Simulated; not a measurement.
# EuIrSi₃: single-point calculation (part 1 of 2)

EuIrSi₃ (I4mm, 5 atoms in the cell), computed with DFT r2SCAN, scalar-relativistic, plane waves, PAW, spin-polarised.

The structure derives from a Materials Project entry. Figures and captions count atoms from 1; the log counts them from 0 in places.

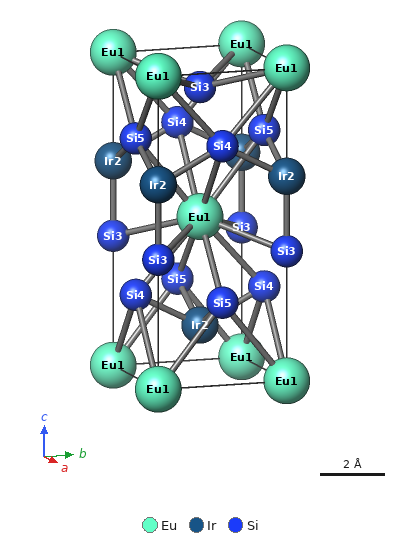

*The structure (ball-and-stick view of the cell 2 times as large as that of the calculation, set on its symmetry axes, seen slightly off an axis; atoms are numbered from 1 in the order of the input). An atom can appear more than once, as a periodic image.*

Results in brief:

| quantity | value |
| --- | --- |
| outcome | converged |
| space group (tolerance 0.01 Å) | I4mm (107) |
| electrons treated | 46 |
| free energy | −22649.9495 eV |
| Fermi energy | 12.866 eV |
| gap on the k-point mesh | none (metallic) |
| net moment of the cell | 6.74 μB |
| integrated absolute moment | 6.96 μB |
| pressure | −4.31 GPa |
| largest force (length of the vector) | 0.243 eV/Å |
| hardware | 8 threads of Arm Neoverse V2, 24 GiB of memory available, shared host |
| wall time | 14 s (CPU time 1.7 min) |
| peak memory | 0.93 GiB |

The electronic state found may not be the lowest one. Warnings of the run: the state was not tested for a lower one. Spin–orbit coupling is left out, which matters for Ir.

The input:
```yaml
crystal:
  lattice:
    - [-2.13484036, 2.13484036, 4.99651056]
    - [2.13484036, -2.13484036, 4.99651056]
    - [2.13484036, 2.13484036, -4.99651056]
  atoms:
    - { symbol: Eu, position: [0.000859, 0.000859, 0.0], spin: 7.0 }
    - { symbol: Ir, position: [0.654369, 0.654369, 0.0] }
    - { symbol: Si, position: [0.4148, 0.4148, 0.0] }
    - { symbol: Si, position: [0.263986, 0.763986, 0.5] }
    - { symbol: Si, position: [0.763986, 0.263986, 0.5] }
basis:
  ecutwfc: 500
kpoints:
  mp_grid: { grid: [6, 6, 6] }
hamiltonian:
  xc: r2scan
scf:
  occupations: { method: gaussian, width: 0.1 }
  lower_state_search: "off"
output:
  forces: true
  stress: true
  eigenvalues: true
  populations: true
  hubbard: { sites: [{ species: Eu, l: f }] }
magnetization:
  spin_polarized: true
```

Launched with:
```bash
dft run input.yaml --threads 8 --pin off --max-ram 14336MiB --backend cpu --events-out ev --progress --plain --runs-dir out
```

Log:
```
Eu: projections on atomic orbitals take those of the free atom [Kr 4d10] 4f7 5s2 5p6 5d0 6s2, of charge +0.00 (hamiltonian.pseudopotentials.projection_atoms); the dataset's partial waves leave at most 1.0e-3 of an orbital's norm unspanned inside its sphere
Engine: dft, aarch64-unknown-linux-gnu
Pseudopotentials: kind: paw
Pseudopotential: Eu, paw, valence charge 17, recommended cutoff 500 eV (meta_gga), Eu.paw
Pseudopotential: Ir, paw, valence charge 17, recommended cutoff 500 eV (meta_gga), Ir.paw
Pseudopotential: Si, paw, valence charge 4, recommended cutoff 500 eV (meta_gga), Si.paw
Functional definition: r2SCAN
  parameter k0 = 0.174
  parameter k1 = 0.065
  parameter a1 = 4.9479
  exchange = r2scan_x(k0 = k0, k1 = k1, a1 = a1)
  correlation = r2scan_c
Crystal: 5 atoms, lattice volume = 91.087 Å³
Basis set: ecut = 500 eV, 2307 PW (Γ), exchange–correlation on 180×180×180 points (64 copies of the dense FFT grid, shifted against one another)
Bands: 32, of which v1, the nominal top of the filled ones, is band 23 counted from 1 (22 counted from 0)
Symmetry: 8 space group operations
Space group: I4mm (ITA 107), of the structure as read, at distance tolerance 4.5e-5 Å
Magnetic group: BNS 107.227 (UNI 887), of the structure as read, at distance tolerance 4.5e-5 Å
k-points: 30 of 216 (time reversal used)
Non-local potential: Eu, projectors of the file, l = 0: 3, l = 1: 2, l = 2: 2, l = 3: 3
Non-local potential: Ir, projectors of the file, l = 0: 3, l = 1: 2, l = 2: 2, l = 3: 1
Non-local potential: Si, projectors of the file, l = 0: 2, l = 1: 2, l = 2: 2
PAW form: soft (Blöchl's): semilocal exchange-correlation on the pseudo side does not see the compensation charge
PAW frozen core: Eu, regenerated for the run's functional (the file was generated under x = pbe(κ = 0.804, μ = 0.2195149727645171), c = pbe(β = 0.06672455060314922))
PAW frozen core: Ir, regenerated for the run's functional (the file was generated under x = pbe(κ = 0.804, μ = 0.2195149727645171), c = pbe(β = 0.06672455060314922))
PAW frozen core: Si, regenerated for the run's functional (the file was generated under x = pbe(κ = 0.804, μ = 0.2195149727645171), c = pbe(β = 0.06672455060314922))
PAW one-centre angular grid: Eu, 2702 points (default); XC on 160 Gauss nodes
PAW one-centre angular grid: Ir, 590 points (default); XC on 160 Gauss nodes
PAW one-centre angular grid: Si, 302 points (default); XC on 160 Gauss nodes
Initial density: superposition of atomic densities (chi_scale 0.1, normalization cell)
Starting moments: Σ|m| = 7 μB on 1 of 5 sites
Initial wavefunctions: pseudopotential atomic-orbital guess
Functional: x = r2scan, c = r2scan; τ floored in thin density (d = 2e-4 eV/Å³)
```
